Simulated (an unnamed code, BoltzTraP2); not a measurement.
# Band extrema and thermoelectric coefficients of BN, part 2 of 4

Wanted: the gap, valleys, effective masses and constant-relaxation-time transport of BN.

unnamed code; DFT LDA, scalar-relativistic, plane waves, PAW.

So far, gap on the ground-state mesh (eV): step 2 (a first look on a coarse mesh) 3.63; step 3 (relaxing the structure) 3.40; step 4 (tight relaxation) 3.40. The relaxed cell has a, b, c = 2.490, 6.555, 4.307 Å (conventional setting).

## 5. Bands over the whole zone

A mesh of 12×12×12 points at fixed density shows where the extrema lie and feeds the interpolation.

Contents of input.yaml:

```yaml
crystal:
  lattice:
    - [0.0, 3.2774351242, 2.1533154933]
    - [1.2451253336, 0.0, 2.1533154933]
    - [1.2451253336, 3.2774351242, 0.0]
  atoms:
    - { symbol: B, position: [0.0001256928, 0.0001256928, 0.9998743072] }
    - { symbol: "N", position: [0.6665743072, 0.6665743072, 0.3334256928] }
kpoints:
  mp_grid: { grid: [12, 12, 12] }
  band_path:
    path:
      - [[0.0, 0.0, 0.0], [0.5, 0.0, 0.5], [1.0, 0.5, 0.5], [0.5, 0.5, 0.0], [0.0, 0.0, 0.0], [0.0, 0.36967193, 0.36967193]]
      - [[1.0, 0.63032807, 0.63032807], [1.0, 0.5, 0.5]]
      - [[0.5, 0.0, 0.5], [0.5, 0.29750672, 0.79750672]]
      - [[0.5, 0.70249328, 0.20249328], [0.5, 0.5, 0.0]]
    npoints: 8
hamiltonian:
  xc: lda
scf:
  occupations: { method: gaussian, width: 0.01 }
  n_extra_bands: 8
output:
  eigenvalues: true
  boltztrap: { nscf_kmesh: [12, 12, 12] }
checkpoint:
  read: start.run
  write: ck
  compress: false
  write_wavefunctions: false
  write_every: 100000
```

Run with:

```sh
$ dft run input.yaml --threads 2 --pin off --max-ram 5120MiB --backend cpu --events-out ev --progress --plain --runs-dir out
```

Numbers of over 12 decimals in the logs are rounded to 6 here.

The program printed:

```text
[...]
Crystal: 2 atoms, lattice volume = 17.575 Å³
Basis set: ecut = 420 eV, 333 PW (Γ)
Bands: 12, of which v1, the nominal top of the filled ones, is band 4 counted from 1 (3 counted from 0)
Symmetry: 4 space group operations
[...]
k-points: 280 of 1728 (time reversal used)
[...]
SCF iter   6: F=-526.343396 eV  HF=-526.343396 eV  |F-HF|=1.14e-13  |Δ(HF+E_count)|=    0.00e0  Δρ=9.22e-10  dr2=6.38e-17  ethr=1.00e-12  ⟨swp⟩=1.0  Hψ=7840  notcnv=0
SCF 1 converged in 6 iterations: F = -526.343396 eV  dr2 = 6.38e-17
[...]
NSCF: frozen V_eff on 68 k-points
[...]
SCF converged after 6 iterations
Free energy (F): -526.343396 eV
[...]
Internal energy: -526.343396 eV  (E = F + TS)
E sigma→0 (E₀):  -526.343396 eV
Fermi energy:    6.559677 eV
[...]
--- Band table (eV; the first three rows and the last of 280) ---
  k-point 0: bands = [-13.0083, 0.5569, 3.4162, 3.4197, 9.7253, 16.3576, 16.4728, 17.9285, ... 4 higher]
  k-point 1: bands = [-12.8650, 0.6747, 2.8617, 3.1521, 10.0555, 16.3628, 16.9895, 17.4185, ... 4 higher]
  k-point 2: bands = [-12.4432, 1.0165, 1.4779, 2.5085, 10.9218, 16.0475, 16.2352, 18.6116, ... 4 higher]
  k-point 279: bands = [-9.7516, -4.3506, 0.5674, 4.4961, 10.8595, 14.3424, 16.9281, 18.7824, ... 4 higher]
```

Run time: 4.7 s. Hardware: 2 threads of Arm Neoverse V2, shared host; peak memory 0.33 GiB.

The electronic bands at the labelled points (eV, zero at the Fermi level of the run; v1 is the highest filled band, c1 the lowest empty one):

| point | v2 | v1 | c1 | c2 |
| --- | --- | --- | --- | --- |
| Γ | -3.14 | -3.14 | 3.17 | 9.80 |
| Y | -3.19 | -3.13 | 8.34 | 9.73 |
| T | -6.07 | -3.46 | 1.70 | 8.27 |
| Z | -5.99 | -2.06 | 4.30 | 7.78 |
| Γ | -3.14 | -3.14 | 3.17 | 9.80 |
| Σ0 | -8.52 | -2.48 | 2.19 | 10.59 |
| jump to U0 | -8.52 | -2.48 | 2.19 | 10.59 |
| T | -6.07 | -3.46 | 1.70 | 8.27 |
| jump to Y | -3.19 | -3.13 | 8.34 | 9.73 |
| C0 | -8.69 | -2.34 | 3.36 | 11.19 |
| jump to A0 | -8.69 | -2.34 | 3.36 | 11.19 |
| Z | -5.99 | -2.06 | 4.30 | 7.78 |

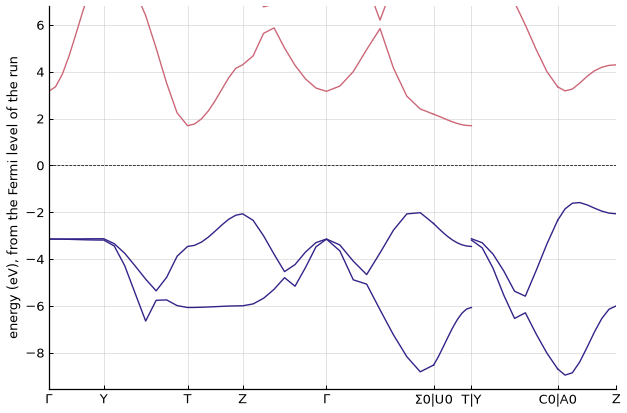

Electronic bands along the path; lines of filled and empty bands in two colours.

The path shows an indirect gap of 3.28 eV (valence top between A0 and Z, conduction bottom at T). The least direct gap is 4.43 eV.

## 6. Locating the extrema

An extremum need not lie on a mesh point. Small steps around each candidate give slope and curvature, and a Newton step moves towards the true extremum.

input.yaml, the sections that differ from step 5:

```yaml
kpoints:
  mp_grid: { grid: [12, 12, 12] }
output:
  eigenvalues: true
  eigenstates:
    kpoints:
      - [0.416666667, 0.333333333, -0.166666667]
      - [0.416666667, 0.358666939, -0.141333061]
      - [0.483350112, 0.333333333, -0.099983221]
      - [0.460478517, 0.377145184, -0.166666667]
      - [0.463818983, 0.351246897, -0.101600786]
      - [0.36951435, 0.351246897, -0.195905419]
      - [0.447646323, 0.382226554, -0.148753103]
      - [0.38568701, 0.320267241, -0.148753103]
      [... 30 more points cut here ...]
# crystal, hamiltonian, scf, checkpoint: as in step 5
```

The program printed:

```text
[...]
Crystal: 2 atoms, lattice volume = 17.575 Å³
Basis set: ecut = 420 eV, 333 PW (Γ)
Bands: 12, of which v1, the nominal top of the filled ones, is band 4 counted from 1 (3 counted from 0)
Symmetry: 4 space group operations
[...]
k-points: 280 of 1728 (time reversal used)
[...]
SCF iter   6: F=-526.343396 eV  HF=-526.343396 eV  |F-HF|=1.14e-13  |Δ(HF+E_count)|=    0.00e0  Δρ=9.22e-10  dr2=6.38e-17  ethr=1.00e-12  ⟨swp⟩=1.0  Hψ=7840  notcnv=0
SCF 1 converged in 6 iterations: F = -526.343396 eV  dr2 = 6.38e-17
[...]
SCF converged after 6 iterations
Free energy (F): -526.343396 eV
[...]
Internal energy: -526.343396 eV  (E = F + TS)
E sigma→0 (E₀):  -526.343396 eV
Fermi energy:    6.559677 eV
[...]
--- Band table (eV; the first three rows and the last of 280) ---
  k-point 0: bands = [-13.0083, 0.5569, 3.4162, 3.4197, 9.7253, 16.3576, 16.4728, 17.9285, ... 4 higher]
  k-point 1: bands = [-12.8650, 0.6747, 2.8617, 3.1521, 10.0555, 16.3628, 16.9895, 17.4185, ... 4 higher]
  k-point 2: bands = [-12.4432, 1.0165, 1.4779, 2.5085, 10.9218, 16.0475, 16.2352, 18.6116, ... 4 higher]
  k-point 279: bands = [-9.7516, -4.3506, 0.5674, 4.4961, 10.8595, 14.3424, 16.9281, 18.7824, ... 4 higher]
```

Elapsed: 3.1 s, on 2 threads; peak memory 0.33 GiB; 6 s of CPU time.

## 7. Locating the extrema

input.yaml, the sections that differ from step 6:

```yaml
output:
  eigenvalues: true
  eigenstates:
    kpoints:
      - [0.488853909, 0.366374082, -0.143808276]
      - [0.488853909, 0.374818617, -0.135363741]
      - [0.511081725, 0.366374082, -0.121580461]
      - [0.503457859, 0.380978032, -0.143808276]
      - [0.504571348, 0.37234527, -0.12211965]
      - [0.47313647, 0.37234527, -0.153554527]
      - [0.499180461, 0.382671822, -0.137837088]
      - [0.478527357, 0.362018718, -0.137837088]
      [... 30 more points cut here ...]
# crystal, kpoints, hamiltonian, scf, checkpoint: as in step 6
```

The program printed:

```text
[...]
Crystal: 2 atoms, lattice volume = 17.575 Å³
Basis set: ecut = 420 eV, 333 PW (Γ)
Bands: 12, of which v1, the nominal top of the filled ones, is band 4 counted from 1 (3 counted from 0)
Symmetry: 4 space group operations
[...]
k-points: 280 of 1728 (time reversal used)
[...]
Fermi energy:    6.559677 eV
[...]
--- Band table (eV; the first three rows and the last of 280) ---
  k-point 0: bands = [-13.0083, 0.5569, 3.4162, 3.4197, 9.7253, 16.3576, 16.4728, 17.9285, ... 4 higher]
  k-point 1: bands = [-12.8650, 0.6747, 2.8617, 3.1521, 10.0555, 16.3628, 16.9895, 17.4185, ... 4 higher]
  k-point 2: bands = [-12.4432, 1.0165, 1.4779, 2.5085, 10.9218, 16.0475, 16.2352, 18.6116, ... 4 higher]
  k-point 279: bands = [-9.7516, -4.3506, 0.5674, 4.4961, 10.8595, 14.3424, 16.9281, 18.7824, ... 4 higher]
[key lines of the parts left out:]
SCF converged after 6 iterations
Free energy (F): -526.343396 eV
```

The job ended after 3.1 s (2 threads; peak memory 0.33 GiB).

## 8. Curvature at the band edges

The curvature is taken from levels at small steps around each extremum, in 13 directions and at two step lengths.

input.yaml, the sections that differ from step 7:

```yaml
output:
  eigenvalues: true
  eigenstates:
    kpoints:
      - [0.0, -0.5, -0.5]
      - [0.0, -0.498414657, -0.498414657]
      - [0.00417296, -0.5, -0.49582704]
      - [0.002741686, -0.497258314, -0.5]
      - [0.002950728, -0.498878993, -0.495928265]
      - [-0.002950728, -0.498878993, -0.501829722]
      - [0.001938665, -0.496940328, -0.498878993]
      - [-0.001938665, -0.500817658, -0.498878993]
      [... 151 more points cut here ...]
# crystal, kpoints, hamiltonian, scf, checkpoint: as in step 7
```

The program printed:

```text
[...]
Crystal: 2 atoms, lattice volume = 17.575 Å³
Basis set: ecut = 420 eV, 333 PW (Γ)
Bands: 12, of which v1, the nominal top of the filled ones, is band 4 counted from 1 (3 counted from 0)
Symmetry: 4 space group operations
[...]
k-points: 280 of 1728 (time reversal used)
[...]
SCF iter   6: F=-526.343396 eV  HF=-526.343396 eV  |F-HF|=1.14e-13  |Δ(HF+E_count)|=    0.00e0  Δρ=9.22e-10  dr2=6.38e-17  ethr=1.00e-12  ⟨swp⟩=1.0  Hψ=7840  notcnv=0
SCF 1 converged in 6 iterations: F = -526.343396 eV  dr2 = 6.38e-17
[...]
SCF converged after 6 iterations
Free energy (F): -526.343396 eV
[...]
Internal energy: -526.343396 eV  (E = F + TS)
E sigma→0 (E₀):  -526.343396 eV
Fermi energy:    6.559677 eV
[...]
--- Band table (eV; the first three rows and the last of 280) ---
  k-point 0: bands = [-13.0083, 0.5569, 3.4162, 3.4197, 9.7253, 16.3576, 16.4728, 17.9285, ... 4 higher]
  k-point 1: bands = [-12.8650, 0.6747, 2.8617, 3.1521, 10.0555, 16.3628, 16.9895, 17.4185, ... 4 higher]
  k-point 2: bands = [-12.4432, 1.0165, 1.4779, 2.5085, 10.9218, 16.0475, 16.2352, 18.6116, ... 4 higher]
  k-point 279: bands = [-9.7516, -4.3506, 0.5674, 4.4961, 10.8595, 14.3424, 16.9281, 18.7824, ... 4 higher]
```

Run time: 3.9 s. Hardware: 2 threads; peak memory 0.33 GiB.

Numbers from this step:

```yaml
gap: 3.273 eV
least_direct_gap_at_the_extrema: 4.988 eV
```

Principal masses from central differences at 0.008 and 0.03 1/Å; none where several bands meet, where no mass tensor could be fitted or where the gap at the point is too small for a parabola; further search points (duplicates, points on the flank of a listed extremum, points without a mass tensor) are left out. Band extrema:

| band | point | k1 | k2 | k3 | valleys in the zone | degeneracy | E - E_VBM (eV) | direct gap there (eV) | m1 (m_e) | m2 (m_e) | m3 (m_e) | DOS mass of one valley (m_e) | conductivity mass (m_e) | non-parabolicity (1/eV) |
| --- | --- | --- | --- | --- | --- | --- | --- | --- | --- | --- | --- | --- | --- | --- |
| conduction | T | 0 | -0.5 | -0.5 | 1 | 1 | 3.273 | 5.157 | 0.211 | 0.748 | 2.32 | 0.716 | 0.461 | - |
| valence | (-0.5,-0.64,-0.14) | 0.4994 | 0.3644 | -0.1362 | 2 | 1 | 0 | 4.988 | 0.653 | 0.766 | 1.87 | 0.978 | 0.89 | - |

Cartesian directions of the cell. Directional masses, by row:

| band | point | branch from the edge | offset from the edge (eV) | m along 100 (m_e) | m along 010 (m_e) | m along 001 (m_e) | m along 110 (m_e) | m along 101 (m_e) | m along 011 (m_e) | m along 111 (m_e) |
| --- | --- | --- | --- | --- | --- | --- | --- | --- | --- | --- |
| conduction | T | 1 | 0 | 2.32 | 0.749 | 0.211 | 1.13 | 0.387 | 0.329 | 0.461 |
| valence | (-0.5,-0.64,-0.14) | 1 | 0 | 0.769 | 1.9 | 0.652 | 1.09 | 0.709 | 0.97 | 0.887 |

The refined gap is 3.273 eV, 125 meV under the value on the ground-state mesh, which misses an extremum.

(Continued in part 3 of 4.)

[Launcher and loader lines and one remark on files are left out of these logs.]

[Logs are printed without paths, hosts, clocks, repeated set-up lines and the standing remarks that a program may print on its own settings, such as how far it seeks lower states.]

[Hosts, paths, dates, database ids (printed as entryN), source tags and the programs' standing remarks are cut or masked in the printed files.]
